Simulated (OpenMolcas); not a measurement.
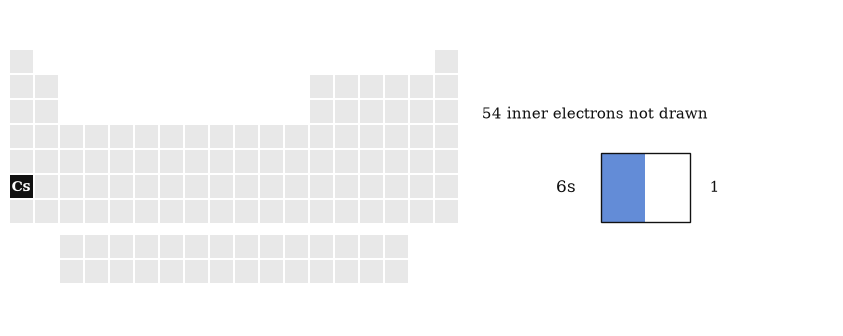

Left, the place of caesium in the periodic table; right, the outer shells of the leading configuration of the lowest level: a box for each of the 2l + 1 orbitals, shaded by the share of the shell that is filled, with the electron count at the right.

**Run report: Cs, multiconfigurational calculation**

System: Cs.
Method: state-averaged SS-CASPT2, IPEA shift 0.1, sigma1 shift 0.3 hartree, closed shells 4d 5s 5p correlated, active space 1 electron in the shells 5d 6s 6p, basis ANO-R1, X2C scalar Hamiltonian, spin-orbit coupling by RASSI with atomic mean-field integrals (OpenMolcas).

Input:
```
&GATEWAY
Coord
1

Cs 0.0 0.0 0.0
Basis=ANO-R1
Group=XYZ
NoMove
AngMom=0.0 0.0 0.0
AMFI
&SEWARD
&RASSCF
FileOrb=start.orb
Symmetry=1
Spin=2
nActEl=1 0 0
Inactive=15 12
Ras2=6 3
CIRoot=1 1 1
SDav=6
CIMx=300
Iter=120 100
PrWF=0.3
OrbListing=Nothing
MaxOrb=0
Atom
>>> COPY $Project.JobIph JOB001
&RASSCF
FileOrb=start.orb
Symmetry=2
Spin=2
nActEl=1 0 0
Inactive=15 12
Ras2=6 3
CIRoot=3 3 1
SDav=3
CIMx=300
Iter=120 100
PrWF=0.3
OrbListing=Nothing
MaxOrb=0
Atom
>>> COPY $Project.JobIph JOB002
&RASSI
NrOfJobIphs=2 1 3
1
1 2 3
IphNames
JOB001
JOB002
EJob
SpinOrbit
DIPRint=1.0
SOCoupling=1000.0
Subsets=2
MEES
Property=10
'ANGMOM' 1 'ANGMOM' 2 'ANGMOM' 3 'MLTPL  1' 1 'MLTPL  1' 2 'MLTPL  1' 3
'AMFI' 1 'AMFI' 2 'AMFI' 3 'MLTPL  2' 6
SOProperty=3
'ANGMOM' 1 'ANGMOM' 2 'ANGMOM' 3
>>> COPY JOB001 $Project.JobIph
&CASPT2
Multistate=1 1
Frozen=9 9
IPEA=0.1
Sig1=0.3
MaxIter=60
WThr=0.0 0.3 0.05
PrWF=0.5
NoMix
>>> COPY JOB002 $Project.JobIph
&CASPT2
Multistate=3 1 2 3
Frozen=9 9
IPEA=0.1
Sig1=0.3
MaxIter=60
WThr=0.0 0.3 0.05
PrWF=0.5
NoMix
```

The file start.orb holds starting orbitals from an earlier step. A driver script formed the levels outside the program, from RASSI's spin-orbit matrix and the CASPT2 energies (for multi-state variants, the effective Hamiltonian), averaged over the components of each term or state. The log and the time are those of the CASPT2 step.

Command:
```bash
OMP_NUM_THREADS=1 MOLCAS_MEM=2252 MOLCAS_PROJECT=a pymolcas a.inp > a.log  # once for each step of the input, in one work folder
```

The program's output (extracts):
```
--- CASPT2 ---
Orbital specifications:
      -----------------------

      Symmetry species                           1   2
                                                ag  au
      Frozen orbitals                            9   9
      Inactive orbitals                          6   3
      Active orbitals                            6   3
      Secondary orbitals                         1   7
      Deleted orbitals                           0   0
      Number of basis functions                 22  22
Type of calculation                        SS-CASPT2
      Fock operator                              state-specific
      IPEA shift                                 0.10
      Real shift                                 0.00
      Imaginary shift                            0.00
      Sigma^1 regularizer                        0.30
      The input orbitals will be transformed to quasi-canonical
Reference energy:       -7783.1286649269
      E2 (Non-variational):      -0.1636525439
      Shift correction:          -0.0001170592
      E2 (Variational):          -0.1637696031
      Total energy:           -7783.2924345300
      Residual norm:              0.0000000056
      Reference weight:           0.94603
      Contributions to the CASPT2 correlation energy
      Active & Virtual Only:          0.0000000000
      One Inactive Excited:          -0.0069957895
      Two Inactive Excited:          -0.1566567544
::    CASPT2 Root  1     Total energy:  -7783.29243453
--- CASPT2 ---
Orbital specifications:
      -----------------------

      Symmetry species                           1   2
                                                ag  au
      Frozen orbitals                            9   9
      Inactive orbitals                          6   3
      Active orbitals                            6   3
      Secondary orbitals                         1   7
      Deleted orbitals                           0   0
      Number of basis functions                 22  22
Type of calculation                        MS-CASPT2
      Fock operator                              state-specific
      IPEA shift                                 0.10
      Real shift                                 0.00
      Imaginary shift                            0.00
      Sigma^1 regularizer                        0.30
      The input orbitals will be transformed to quasi-canonical
Reference energy:       -7783.0478356660
      E2 (Non-variational):      -0.1595877019
      Shift correction:          -0.0000922368
      E2 (Variational):          -0.1596799387
      Total energy:           -7783.2075156047
      Residual norm:              0.0000002090
      Reference weight:           0.94843
      Contributions to the CASPT2 correlation energy
      Active & Virtual Only:          0.0000000000
      One Inactive Excited:          -0.0036054006
      Two Inactive Excited:          -0.1559823014
Reference energy:       -7783.0478356660
      E2 (Non-variational):      -0.1595877019
      Shift correction:          -0.0000922368
      E2 (Variational):          -0.1596799387
      Total energy:           -7783.2075156047
      Residual norm:              0.0000002090
      Reference weight:           0.94843
      Contributions to the CASPT2 correlation energy
      Active & Virtual Only:         -0.0000000000
      One Inactive Excited:          -0.0036054006
      Two Inactive Excited:          -0.1559823014
::    CASPT2 Root  1     Total energy:  -7783.20751560
::    CASPT2 Root  2     Total energy:  -7783.20751560
::    CASPT2 Root  3     Total energy:  -7783.20751560
::    MS-CASPT2 Root  1     Total energy:  -7783.20751560
::    MS-CASPT2 Root  2     Total energy:  -7783.20751560
::    MS-CASPT2 Root  3     Total energy:  -7783.20751560
```

Spin-orbit levels, grouped by J and assigned:

```tsv
Configuration	Level	E (cm⁻¹)	LS purity (%)	Landé g
6s	²S₁/₂	0	100	2.002
6p	²P°₁/₂	17,920	100	0.666
6p	²P°₃/₂	19,000	100	1.334
```

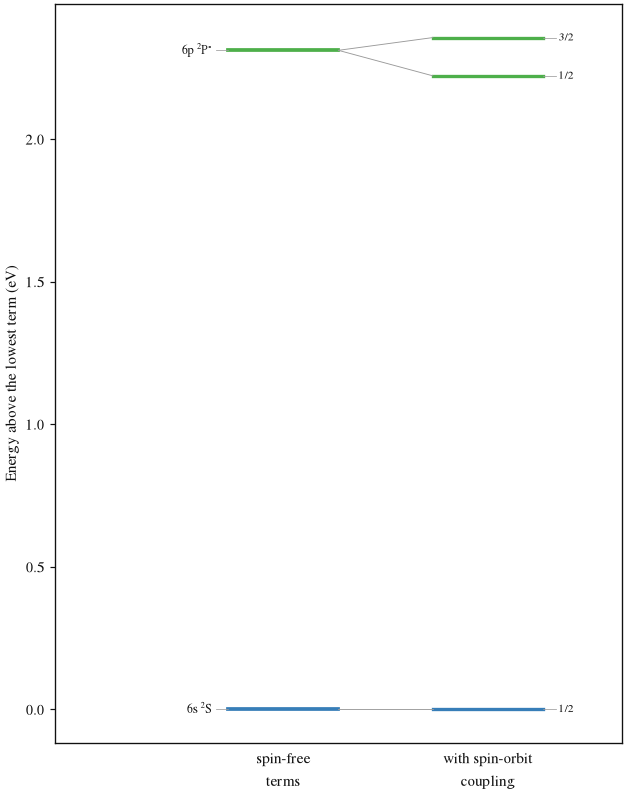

Terms of Cs I (neutral caesium) without and with spin-orbit coupling; numbers at the right are J. 6s ²S (at 0) gives the one level J = 1/2; 6p ²P° (at 2.31 eV) splits over 0.134 eV into J = 1/2, 3/2 from the bottom up (normal). The ground level lies 0 below the lowest term.

Key numbers:

- outcome: converged
- lowest level: 6s ²S₁/₂
- first excited level: 6p ²P°₁/₂, 17,916 cm⁻¹ (measured: 11,178)
- energy of the lowest spin-free term: −7783.29243 hartree
- energy of the lowest spin-orbit level: −7783.29243 hartree
- CASPT2 correlation energy: −0.1638 hartree
- largest spread among components of a term: 0.0 cm⁻¹
- lowest reference weight: 0.946
- hardware: 1 thread of Intel Xeon (Granite Rapids), 64 GiB of memory available, shared host
- wall time: 0.98 s

Notes:

Against measured levels the run misses widely: 6p1 2P* J = 3/2 comes out at 18,998 cm⁻¹ where 11,732 cm⁻¹ is measured. The run is of multi-state type; this report uses its single-state energies.
